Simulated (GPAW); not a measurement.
System: FeGe, space group P6/mmm (No. 191).

Input of the run:
```
from ase.eos import EquationOfState
from ase.io import Trajectory, read
from ase.units import GPa
from gpaw import GPAW, PW, setup_paths

setup_paths.insert(0, '.')

atoms = read('FeGe.cif')
atoms.set_initial_magnetic_moments([0.0, 0.0, 0.0, 3.0, 3.0, 3.0])

traj = Trajectory('eos.traj', 'w')
volumes, energies = [], []
for x in [0.94, 0.96, 0.98, 1.0, 1.02, 1.04, 1.06]:
    a = atoms.copy()
    a.set_cell(atoms.cell * x**(1 / 3), scale_atoms=True)
    calc = GPAW(mode=PW(600),
                xc='PBE',
                kpts={'size': (4, 4, 4), 'gamma': True},
                occupations={'name': 'fermi-dirac', 'width': 0.05},
                nbands=37,
                convergence={'density': 1e-05, 'energy': 1e-05},
                maxiter=150,
                txt=f'eos-{x:.2f}.txt')
    a.calc = calc
    energies.append(a.get_potential_energy(force_consistent=True))
    volumes.append(a.get_volume())
    p = -a.get_stress()[:3].mean() / GPa
    calc.write(f'eos-{x:.2f}.gpw')
    traj.write(a)
    print(f'{x:.2f} {volumes[-1]:10.4f} A^3 {energies[-1]:14.6f} eV {p:9.3f} GPa', flush=True)

v0, e0, B = EquationOfState(volumes, energies, eos='birchmurnaghan').fit()
print(f'V0 = {v0:.4f} A^3, E0 = {e0:.6f} eV, B0 = {B / GPa:.2f} GPa')
```

Launched with:
```bash
gpaw-setup -f PBE Fe Ge
OMP_NUM_THREADS=1 python run.py
```

Calculation (GPAW 26.7.0): PAW DFT in plane waves, on a grid or in atomic orbitals, collinear spins; energies at scaled volumes of the given cell, shape and fractions fixed, counted from the fit's minimum, third-order Birch-Murnaghan fit. Level: PBE, collinear spin.

```tsv
setting	value
k mesh	4×4×4
occupations	Fermi–Dirac
smearing width	0.05 eV
potentials	PAW data sets made by gpaw setup for the functional
wave cutoff	600 eV
program settings	basis pw
```

Predict the energy and pressure against volume. The volume takes the values 13.95, 14.24, 14.54, 14.84, 15.13, 15.43, 15.73 Å³/atom.

A third-order Birch–Murnaghan fit gives V0 = 14.57 Å³/atom, B0 = 133 GPa and B′ = 6.5. The energy is 12.41 meV/atom at volume 13.95 Å³/atom and 31.58 meV/atom at 15.73 Å³/atom; the lowest computed point is at volume 14.54 Å³/atom (−0.04 meV/atom), and no other minimum shows. The pressure falls from 6.49 GPa at volume 13.95 Å³/atom to −8.12 GPa at 15.73 Å³/atom, and changes sign near 14.56 Å³/atom.

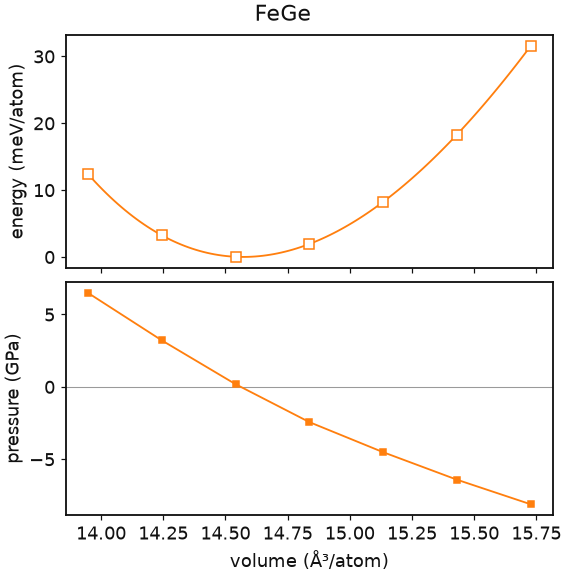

Limits of the calculation: coarse k mesh; shape and atomic fractions are frozen while scaling, which makes layered, chain and framework solids too stiff.

Cost: the PBE equation of state behind this (6 atoms in its input) took 7.9 min (wall time) on one thread of Arm Neoverse V2. The host was shared with other jobs.
